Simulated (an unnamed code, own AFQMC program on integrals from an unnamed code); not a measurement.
**BeGaH3 (singlet): quantum Monte Carlo beside coupled cluster at scale of all distances = 2.422, cc-pVDZ**

How near does AFQMC come to the top of the ladder for BeGaH3 (singlet)?

The runs use the unnamed code, Gaussian basis, and an in-house AFQMC program on its integrals; all values are calculated; cc-pVDZ, frozen cores.

The runs, in order: PBE (unrestricted); r2SCAN (unrestricted); PBE0 (unrestricted); B3LYP (unrestricted); wB97M-V (unrestricted); B2PLYP (unrestricted); CCSD(T) on RHF; CCSDT(Q) on RHF; Phaseless AFQMC, CISD trial on RHF; Phaseless AFQMC, single-determinant trial on RHF; UHF; CCSD(T) on UHF; CCSDT(Q) on UHF; Phaseless AFQMC, CISD trial on UHF.

1 further run of the same task is left out (it didn't finish).

### Step 1. The system

The geometry derives from a PBE0/def2-TZVP stationary point (not a proven minimum). All distances are scaled together. No spin-orbit coupling is included. The filled d shell of Ga may be among the frozen orbitals whatever the setting's name suggests; the logs give the count.

5 atoms, charge 0, spin multiplicity 1.

Atoms are counted from 1 here; the program's logs count them from 0.

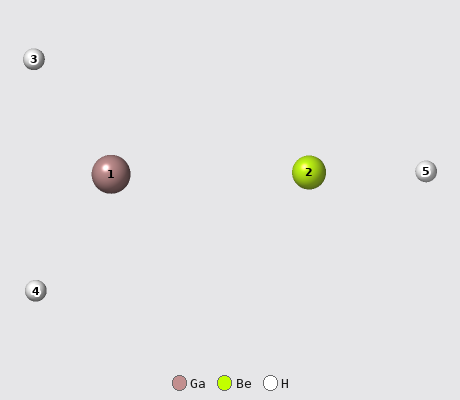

The geometry (gallium pink, beryllium green, hydrogen white); atoms are numbered from 1 in the order of the file.

### Step 2. PBE (unrestricted)

in.yaml reads:

```yaml
crystal:
  periodic: [false, false, false]
  atoms:
    - {symbol: Ga, position_ang: [0.000000, 0.000000, 0.662404]}
    - {symbol: Be, position_ang: [0.000000, 0.000000, -4.841366]}
    - {symbol: H, position_ang: [0.000000, 3.195473, 2.780932]}
    - {symbol: H, position_ang: [0.000000, -3.195473, 2.780932]}
    - {symbol: H, position_ang: [0.000000, 0.000000, -8.095236]}
basis:
  gaussian: {orbitals: cc-pVDZ}
magnetization: {spin_polarized: true, initial_magnetization: 0}
hamiltonian: {xc: {name: PBE}}
output: {orbitals: {seedname: orbitals}}
```

Launch:

```console
dft run in.yaml --threads 1 --pin off --events-out ev --progress --plain --max-ram 1843MiB
```

The log of the run:

```text
Functional definition: PBE
  name "PBE"
  cite "Perdew, Burke & Ernzerhof, Phys. Rev. Lett. 77, 3865 (1996) doi:10.1103/PhysRevLett.77.3865"
  parent pbe
  parameter kappa = 0.804
  parameter beta = 0.06672455060314922
  exchange = pbe_x(kappa = kappa, mu = beta*pi^2/3)
  correlation = pbe_c(beta = beta)
690 factors; their error is unknown
mean field evaluation 1: about -52785.9990 eV, gradient 2.4e1 eV
mean field evaluation 2: about -52695.8325 eV, gradient 4.9e1 eV
mean field evaluation 4: about -52755.4808 eV, gradient 2.5e1 eV
mean field evaluation 8: about -52801.9572 eV, gradient 1.5e1 eV
mean field evaluation 16: about -52805.4921 eV, gradient 1.8e-5 eV
mean field evaluation 32: about -52806.9963 eV, gradient 5.0e-6 eV
mean field evaluation 64: about -52806.9963 eV, gradient 1.7e-3 eV
mean field evaluation 96: about -52803.6042 eV, gradient 9.1e0 eV
mean field evaluation 128: about -52806.8791 eV, gradient 9.8e-5 eV
mean field evaluation 160: about -52806.9384 eV, gradient 1.4e-1 eV
mean field -52806.99634622 eV, -1940.6213218559 hartree, gradient 2.8e-6 eV, S^2 1.576938; 15 other end points of the search recorded, 0 dependent functions left out
reference -52806.99641006 eV, -1940.6213242018 hartree; 19, 19 occupied and 37, 37 virtual orbitals, 690 factors
Total energy: -52806.99641006 eV, -1940.6213242018 hartree
```

Run time: 13 s. Hardware: 1 thread of Arm Neoverse V2, shared host.

From the report: ⟨S²⟩ of the determinant 1.577 (pure singlet: 0.00). The determinant is far from a pure spin state, so its energy mixes those of several spin states (harmless only where they are near-degenerate, as at dissociation).

### Step 3. r2SCAN (unrestricted)

in.yaml, as its differences from that of step 2:

```diff
@@ -11,3 +11,2 @@
 magnetization: {spin_polarized: true, initial_magnetization: 0}
-hamiltonian: {xc: {name: PBE}}
-output: {orbitals: {seedname: orbitals}}
+hamiltonian: {xc: {name: r2SCAN}}
```

Launched as before.

The log of the run, cut to the lines that bear on the results:

```text
Functional definition: r2SCAN
  name "r2SCAN"
  cite "Furness, Kaplan, Ning, Perdew & Sun, J. Phys. Chem. Lett. 11, 8208 (2020) doi:10.1021/acs.jpclett.0c02405"
  cite "Furness, Kaplan, Ning, Perdew & Sun, J. Phys. Chem. Lett. 11, 9248 (2020) doi:10.1021/acs.jpclett.0c03077"
  parent r2scan
[...]
690 factors; their error is unknown
[...]
mean field -52815.19029635 eV, -1940.9224439691 hartree, gradient 5.9e-6 eV, S^2 1.790238; 13 other end points of the search recorded, 0 dependent functions left out
reference -52815.19031980 eV, -1940.9224448310 hartree; 19, 19 occupied and 37, 37 virtual orbitals, 690 factors
Total energy: -52815.19031980 eV, -1940.9224448310 hartree
```

It took 34 s on 1 thread of Arm Neoverse V2, shared host.

From the report: ⟨S²⟩ of the determinant 1.790 (pure singlet: 0.00). The determinant is far from a pure spin state, so its energy mixes those of several spin states (harmless only where they are near-degenerate, as at dissociation).

### Step 4. PBE0 (unrestricted)

in.yaml, as its differences from that of step 3:

```diff
@@ -11,2 +11,3 @@
 magnetization: {spin_polarized: true, initial_magnetization: 0}
-hamiltonian: {xc: {name: r2SCAN}}
+hamiltonian: {xc: {name: PBE0}}
+output: {orbitals: {seedname: orbitals}}
```

Same command.

The log of the run, cut to the lines that bear on the results:

```text
Functional definition: PBE0
  name "PBE0"
  cite "Adamo & Barone, J. Chem. Phys. 110, 6158 (1999) doi:10.1063/1.478522"
  cite "Perdew, Burke & Ernzerhof, Phys. Rev. Lett. 77, 3865 (1996) doi:10.1103/PhysRevLett.77.3865"
  parent pbe
[...]
584 factors; integrals over basis functions are off by at most 6.4e-4 eV
[...]
mean field -52808.21533150 eV, -1940.6661187385 hartree, gradient 8.8e-6 eV, S^2 1.797258; 14 other end points of the search recorded, 0 dependent functions left out
reference -52808.21537952 eV, -1940.6661205034 hartree; 19, 19 occupied and 37, 37 virtual orbitals, 584 factors
Total energy: -52808.21537952 eV, -1940.6661205034 hartree
```

It took 14 s on 1 thread of Arm Neoverse V2, shared host.

From the report: ⟨S²⟩ of the determinant 1.797 (pure singlet: 0.00). The determinant is far from a pure spin state, so its energy mixes those of several spin states (harmless only where they are near-degenerate, as at dissociation).

### Step 5. B3LYP (unrestricted)

in.yaml, as its differences from that of step 4:

```diff
@@ -11,3 +11,2 @@
 magnetization: {spin_polarized: true, initial_magnetization: 0}
-hamiltonian: {xc: {name: PBE0}}
-output: {orbitals: {seedname: orbitals}}
+hamiltonian: {xc: {name: B3LYP}}
```

Same command.

The log of the run, cut to the lines that bear on the results:

```text
Functional definition: B3LYP
  name "B3LYP"
  cite "Stephens, Devlin, Chabalowski & Frisch, J. Phys. Chem. 98, 11623 (1994) doi:10.1021/j100096a001"
  cite "Becke, Phys. Rev. A 38, 3098 (1988) doi:10.1103/PhysRevA.38.3098"
  cite "Lee, Yang & Parr, Phys. Rev. B 37, 785 (1988) doi:10.1103/PhysRevB.37.785"
  cite "Vosko, Wilk & Nusair, Can. J. Phys. 58, 1200 (1980) doi:10.1139/p80-159"
[...]
584 factors; integrals over basis functions are off by at most 6.4e-4 eV
[...]
mean field -52817.93164715 eV, -1941.0231867529 hartree, gradient 1.9e-6 eV, S^2 1.615144; 13 other end points of the search recorded, 0 dependent functions left out
reference -52817.93203614 eV, -1941.0232010479 hartree; 19, 19 occupied and 37, 37 virtual orbitals, 584 factors
Total energy: -52817.93203614 eV, -1941.0232010479 hartree
```

Wall time 13 s (1 thread of Arm Neoverse V2, shared host).

From the report: ⟨S²⟩ of the determinant 1.615 (pure singlet: 0.00). The determinant is far from a pure spin state, so its energy mixes those of several spin states (harmless only where they are near-degenerate, as at dissociation).

### Step 6. wB97M-V (unrestricted)

in.yaml, as its differences from that of step 5:

```diff
@@ -11,2 +11,3 @@
 magnetization: {spin_polarized: true, initial_magnetization: 0}
-hamiltonian: {xc: {name: B3LYP}}
+hamiltonian: {xc: {name: wB97M-V}}
+output: {orbitals: {seedname: orbitals}}
```

Same command.

The log of the run, cut to the lines that bear on the results:

```text
Functional definition: wB97M-V
  name "wB97M-V"
  cite "Mardirossian & Head-Gordon, J. Chem. Phys. 144, 214110 (2016) doi:10.1063/1.4952647"
  cite "Becke, J. Chem. Phys. 107, 8554 (1997) doi:10.1063/1.475007"
  cite "Vydrov & Van Voorhis, J. Chem. Phys. 133, 244103 (2010) doi:10.1063/1.3521275"
  # Of w^i u^j: cxij and so on, Table III.
[...]
  gx(w, u) = 1 - cx + cx01*u + cx10*w
  gss(w, u) = css00 + css04*u^4 + css10*w + css20*w^2 + css43*w^4*u^3
  gos(w, u) = cos00 + cos10*w + (cos20 + cos21*u)*w^2 + (cos60 + cos61*u)*w^6
[...]
      + integral(e_c_pw_mod_opposite_spin*gos(b97_w_opposite, b97_u_opposite)) + vv10(b, c)
584 factors; integrals over basis functions are off by at most 6.4e-4 eV
199 factors; integrals over basis functions are off by at most 8.2e-5 eV
[...]
mean field -52812.31646514 eV, -1940.8168326200 hartree, gradient 1.5e-6 eV, S^2 1.849362; 8 other end points of the search recorded, 0 dependent functions left out
reference -52812.31652510 eV, -1940.8168348235 hartree; 19, 19 occupied and 37, 37 virtual orbitals, 584 factors
Total energy: -52812.31652510 eV, -1940.8168348235 hartree
```

Wall time 55 s (1 thread of Arm Neoverse V2, shared host); peak memory 0.26 GiB.

From the report: ⟨S²⟩ of the determinant 1.849 (pure singlet: 0.00). The determinant is far from a pure spin state, so its energy mixes those of several spin states (harmless only where they are near-degenerate, as at dissociation).

### Step 7. B2PLYP (unrestricted)

in.yaml, as its differences from that of step 6:

```diff
@@ -11,3 +11,3 @@
 magnetization: {spin_polarized: true, initial_magnetization: 0}
-hamiltonian: {xc: {name: wB97M-V}}
-output: {orbitals: {seedname: orbitals}}
+hamiltonian: {xc: {name: B2PLYP}}
+correlation: {electrons: outside_noble_gas}
```

The command is unchanged.

The log of the run, cut to the lines that bear on the results:

```text
Functional definition: B2PLYP
  name "B2PLYP"
  cite "Grimme, J. Chem. Phys. 124, 034108 (2006) doi:10.1063/1.2148954"
  cite "Becke, Phys. Rev. A 38, 3098 (1988) doi:10.1103/PhysRevA.38.3098"
  cite "Lee, Yang & Parr, Phys. Rev. B 37, 785 (1988) doi:10.1103/PhysRevB.37.785"
[...]
584 factors; integrals over basis functions are off by at most 6.4e-4 eV
[...]
mean field -52803.47441256 eV, -1940.4918931811 hartree, gradient 3.0e-6 eV, S^2 1.863516; 11 other end points of the search recorded, 0 dependent functions left out
15 core orbitals not correlated: weight in the atoms' cores, before any rotation towards them, 1.000 or more for the frozen orbitals, at most 0.000 for the correlated occupied ones
reference -52803.47465759 eV, -1940.4919021858 hartree; 4, 4 occupied and 37, 37 virtual orbitals, 584 factors
second order -2.12337913 eV of doubles, -0.00000000 eV of singles
Total energy: -52804.04796996 eV, -1940.5129710267 hartree
```

Run time: 11 s. Hardware: 1 thread of Arm Neoverse V2, shared host.

From the report: ⟨S²⟩ of the determinant 1.864 (pure singlet: 0.00). The determinant is far from a pure spin state, so its energy mixes those of several spin states (harmless only where they are near-degenerate, as at dissociation).

### Step 8. CCSD(T) on RHF

in.yaml, as its differences from that of step 7:

```diff
@@ -10,4 +10,3 @@
   gaussian: {orbitals: cc-pVDZ}
-magnetization: {spin_polarized: true, initial_magnetization: 0}
-hamiltonian: {xc: {name: B2PLYP}}
-correlation: {electrons: outside_noble_gas}
+magnetization: {spin_polarized: false}
+correlation: {method: ccsd_t, electrons: outside_noble_gas, hamiltonian_folder: ham}
```

The command is unchanged.

The log of the run, cut to the lines that bear on the results:

```text
Functional definition: HF
  name "HF"
  cite "Fock, Z. Phys. 61, 126 (1930) doi:10.1007/BF01340294"
  parent pbe
[...]
584 factors; integrals over basis functions are off by at most 6.4e-4 eV
[...]
mean field -52762.17680899 eV, -1938.9742342423 hartree, gradient 1.4e-6 eV, S^2 0.000000; 17 other end points of the search recorded, 0 dependent functions left out; unrestricted orbitals would lower it
[...]
determinant -52762.17680899 eV, -1938.9742342423 hartree, with singles and doubles -52769.69057257 eV, -1939.2503599610 hartree
determinant -52762.07776534 eV, -1938.9705944555 hartree, with singles and doubles -52769.68433158 eV, -1939.2501306088 hartree
determinant -52761.95216393 eV, -1938.9659786888 hartree, with singles and doubles -52769.39338664 eV, -1939.2394385795 hartree
determinant -52761.53932413 eV, -1938.9508071059 hartree, with singles and doubles -52769.56054155 eV, -1939.2455814092 hartree
[...]
determinant -52761.95216393 eV, -1938.9659786888 hartree, with singles and doubles -52773.44557921 eV, -1939.3883539097 hartree
determinant -52761.53932413 eV, -1938.9508071059 hartree, with singles and doubles -52772.39037911 eV, -1939.3495760214 hartree
[...]
unrestricted determinant -52770.08849790 eV, -1939.2649834470 hartree, S^2 2.1438
15 core orbitals not correlated: weight in the atoms' cores, before any rotation towards them, 1.000 or more for the frozen orbitals, at most 0.000 for the correlated occupied ones
reference -52762.17680899 eV, -1938.9742342423 hartree; 4, 4 occupied and 37, 37 virtual orbitals, 584 factors
second order -10.18663804 eV of doubles, -0.00000000 eV of singles
cycle   1  -4.69136098 eV  change    -1.8e0 eV  update   2.1e-1
[...]
cycle  47  -11.31575181 eV  change   -6.0e-6 eV  update   1.0e-6
perturbative correction -6.75630786 eV, -0.2482897343 hartree
WARN: the results are in doubt because among natural orbitals full CI differs from the method by +5.522 eV
Total energy: -52780.24886866 eV, -1939.6383701857 hartree
In doubt: among natural orbitals full CI differs from the method by +5.522 eV
```

Run time: 12 s. Hardware: 1 thread of Arm Neoverse V2, shared host.

From the report: correlation -18.0721 eV; T1 0.263; largest double amplitude 1.17. The program marks this result as in doubt; its last lines say why.

This run also writes the integrals to the folder ham.

### Step 9. CCSDT(Q) on RHF

in.yaml, as its differences from that of step 8:

```diff
@@ -11,2 +11,2 @@
 magnetization: {spin_polarized: false}
-correlation: {method: ccsd_t, electrons: outside_noble_gas, hamiltonian_folder: ham}
+correlation: {method: ccsdt_q, electrons: outside_noble_gas}
```

Same command.

The log of the run, cut to the lines that bear on the results:

```text
Functional definition: HF
  name "HF"
  cite "Fock, Z. Phys. 61, 126 (1930) doi:10.1007/BF01340294"
  parent pbe
[...]
977 factors; integrals over basis functions are off by at most 2.4e-7 eV
[...]
mean field -52762.17678856 eV, -1938.9742334916 hartree, gradient 2.2e-6 eV, S^2 0.000000; 17 other end points of the search recorded, 0 dependent functions left out; unrestricted orbitals would lower it
[...]
determinant -52762.17678856 eV, -1938.9742334916 hartree, with singles and doubles -52769.69061152 eV, -1939.2503613924 hartree
determinant -52762.07774919 eV, -1938.9705938618 hartree, with singles and doubles -52769.68437644 eV, -1939.2501322573 hartree
determinant -52761.95215495 eV, -1938.9659783588 hartree, with singles and doubles -52769.39343894 eV, -1939.2394405015 hartree
determinant -52761.53926791 eV, -1938.9508050399 hartree, with singles and doubles -52769.56058500 eV, -1939.2455830058 hartree
[...]
determinant -52761.53926791 eV, -1938.9508050399 hartree, with singles and doubles -52772.39042841 eV, -1939.3495778331 hartree
[...]
unrestricted determinant -52770.08854031 eV, -1939.2649850056 hartree, S^2 2.1438
15 core orbitals not correlated: weight in the atoms' cores, before any rotation towards them, 1.000 or more for the frozen orbitals, at most 0.000 for the correlated occupied ones
reference -52762.17678856 eV, -1938.9742334916 hartree; 4, 4 occupied and 37, 37 virtual orbitals, 977 factors
second order -10.18698942 eV of doubles, -0.00000000 eV of singles
cycle   1  -4.69144643 eV  change    -1.8e0 eV  update   2.1e-1
[...]
cycle  60  -11.92707503 eV  change   -1.3e-7 eV  update   1.1e-7
perturbative correction 9.15890725 eV, 0.3365836333 hartree
WARN: the results are in doubt because among natural orbitals full CI differs from the method by -5.083 eV
WARN: the method's energy lies above the unrestricted determinant's, so it is not that of the lowest state
Total energy: -52764.94495634 eV, -1939.0759617812 hartree
In doubt: among natural orbitals full CI differs from the method by -5.083 eV
```

Wall time 29 s (1 thread of Arm Neoverse V2, shared host); peak memory 0.25 GiB.

From the report: correlation -2.7682 eV; T1 0.289; largest double amplitude 1.38. The program marks this result as in doubt; its last lines say why.

### Step 10. Phaseless AFQMC, CISD trial on RHF

It reads the integrals that the CCSD(T) run on this determinant wrote.

Launch:

```console
afqmc ham --method phaseless --trial cisd --walkers 60 --populations 1 --least-time 40 --time-step 0.005 --steps-per-block 50 --equilibration-blocks 40 --max-blocks 300 --target-error 0.00068 --factor-cut 1e-05 --seed 7591 --release-times 0.24,0.51,0.99,1.62,2.4 --release-step 0.03 --release-every 4 --taylor-order 6
```

The log of the run:

```text
orbitals 41  electrons 4 4  factors 230 of 584
reference energy -1938.97423424 Eh
Error: the cluster equations did not converge
```

Hardware: 1 thread of Arm Neoverse V2, shared host.

No energy. The run doesn't count as converged. Caveats: large difference.

### Step 11. Phaseless AFQMC, single-determinant trial on RHF

It reads the integrals that the CCSD(T) run on this determinant wrote.

Launch:

```console
afqmc ham --method phaseless --trial hf --walkers 120 --populations 1 --least-time 40 --time-step 0.005 --steps-per-block 20 --equilibration-blocks 160 --max-blocks 600 --target-error 0.00204 --factor-cut 1e-05 --seed 9984 --taylor-order 6
```

The log of the run:

```text
orbitals 41  electrons 4 4  factors 230 of 584
reference energy -1938.97423424 Eh
energy of the start -1938.974234 Eh
 block  time / (1/Eh)  mean weight  energy / Eh
     1     0.100  1.0006  -1938.992090
     2     0.200  0.9995  -1939.009442
     3     0.300  1.0020  -1939.021673
     4     0.400  1.0004  -1939.033226
     5     0.500  1.0000  -1939.047147
     6     0.600  1.0007  -1939.059261
     7     0.700  0.9993  -1939.065925
     8     0.800  0.9997  -1939.071754
     9     0.900  0.9996  -1939.077999
    10     1.000  1.0006  -1939.087239
    20     2.000  1.0021  -1939.134989
    39     3.900  1.0013  -1939.264163
    58     5.800  0.9992  -1939.197522
    77     7.700  1.0006  -1939.275550
    96     9.600  1.0016  -1939.258564
   115    11.500  0.9999  -1939.203196
   134    13.400  0.9995  -1939.245904
   153    15.300  1.0010  -1939.257715
   172    17.200  0.9984  -1939.282711
   191    19.100  0.9995  -1939.243540
   210    21.000  1.0021  -1939.230138
   229    22.900  0.9992  -1939.227613
   248    24.800  0.9994  -1939.243872
   267    26.700  0.9997  -1939.204285
   286    28.600  0.9997  -1939.301642
   305    30.500  0.9996  -1939.195368
   324    32.400  0.9981  -1939.192055
   343    34.300  0.9993  -1939.289753
   362    36.200  1.0002  -1939.240151
   381    38.100  0.9997  -1939.221530
   400    40.000  1.0007  -1939.167947
   419    41.900  0.9991  -1939.172504
   438    43.800  1.0011  -1939.223129
   457    45.700  0.9982  -1939.201859
   476    47.600  1.0012  -1939.283386
   495    49.500  1.0000  -1939.261954
   514    51.400  0.9997  -1939.197383
   533    53.300  1.0004  -1939.213766
   552    55.200  1.0014  -1939.282434
   571    57.100  1.0009  -1939.224678
   590    59.000  0.9980  -1939.249473
   609    60.900  0.9993  -1939.205284
   628    62.800  1.0012  -1939.227918
   647    64.700  1.0015  -1939.205170
   666    66.600  0.9996  -1939.204716
   685    68.500  0.9977  -1939.186872
   704    70.400  0.9992  -1939.282462
   723    72.300  0.9996  -1939.212777
   742    74.200  0.9997  -1939.225830
blocks merged  error / Eh  count
     1  0.001860  600
     2  0.002454  300
     4  0.003197  150
     8  0.004150  75
    16  0.005088  37
    32  0.005022  18
    64  0.005327  9
energy -1939.230977 +/- 0.005088 Eh
```

Energy -52769.1631 ± 0.1384 eV. Caveats: constraint bias not in the error; error above the target; large difference.

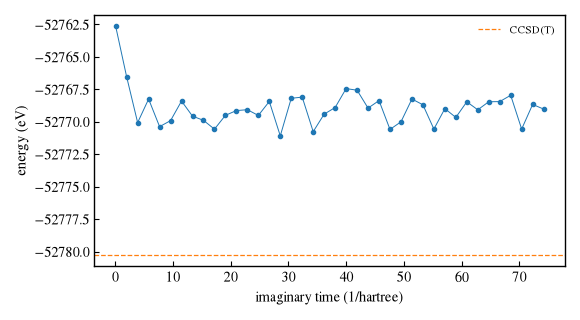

Block energies along the walk.

### Step 12. UHF

in.yaml, as its differences from that of step 9:

```diff
@@ -10,3 +10,4 @@
   gaussian: {orbitals: cc-pVDZ}
-magnetization: {spin_polarized: false}
-correlation: {method: ccsdt_q, electrons: outside_noble_gas}
+magnetization: {spin_polarized: true, initial_magnetization: 0}
+hamiltonian: {xc: hf}
+output: {orbitals: {seedname: orbitals}}
```

Launch:

```console
dft run in.yaml --threads 1 --pin off --events-out ev --progress --plain --max-ram 1843MiB
```

The log of the run, cut to the lines that bear on the results:

```text
Functional definition: HF
  name "HF"
  cite "Fock, Z. Phys. 61, 126 (1930) doi:10.1007/BF01340294"
  parent pbe
[...]
584 factors; integrals over basis functions are off by at most 6.4e-4 eV
[...]
mean field -52770.08849790 eV, -1939.2649834472 hartree, gradient 2.1e-6 eV, S^2 2.143758; 9 other end points of the search recorded, 0 dependent functions left out
reference -52770.08849790 eV, -1939.2649834472 hartree; 19, 19 occupied and 37, 37 virtual orbitals, 584 factors
Total energy: -52770.08849790 eV, -1939.2649834472 hartree
```

It took 4.4 s on 1 thread of Arm Neoverse V2, shared host.

From the report: ⟨S²⟩ of the determinant 2.144 (pure singlet: 0.00). The determinant is far from a pure spin state, so its energy mixes those of several spin states (harmless only where they are near-degenerate, as at dissociation).

[end of part 1 of 2]
